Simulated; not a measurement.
# MoS₂: electron bands

MoS₂ (space group R3̄m, No. 166), with a = 3.171 Å and c = 18.345 Å. The plot shows bands computed with LDA (a plane-wave cutoff of 420 eV and 8 × 8 × 8 k-points). Dots are the computed points. Zero is the Fermi level.

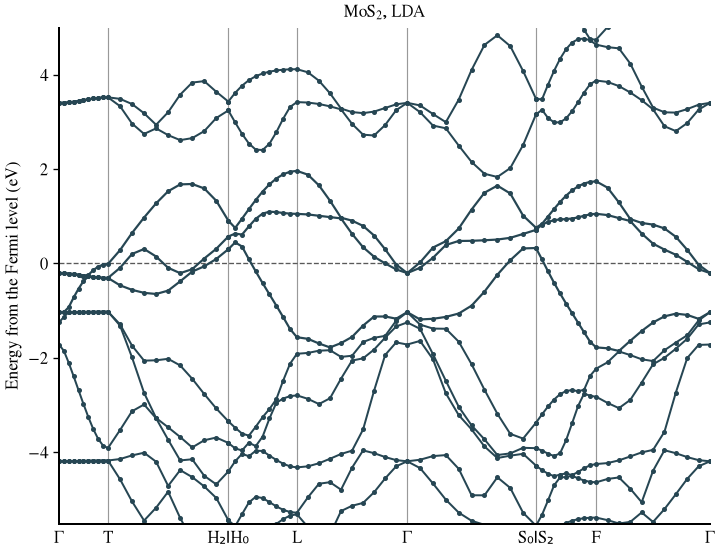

There is no gap: three bands pass through the Fermi level on the path. The lowest of them runs from −1.86 eV between F and Γ (about 20 % of the way from F) to 0.44 eV between H₀ and L (about 10 % of the way from H₀). Another, higher up, runs from −0.31 eV at T to 1.09 eV between L and H₀ (about 40 % of the way from L). The run leaves out spin–orbit coupling, which splits some of these bands by up to a few tenths of an eV.

Cost of the run (SCF and bands, LDA, MoS2, 3 atoms, k-mesh 8×8×8, cutoff 420 eV): 2.5 s of wall time on 4 threads of Arm Neoverse V1, shared host.
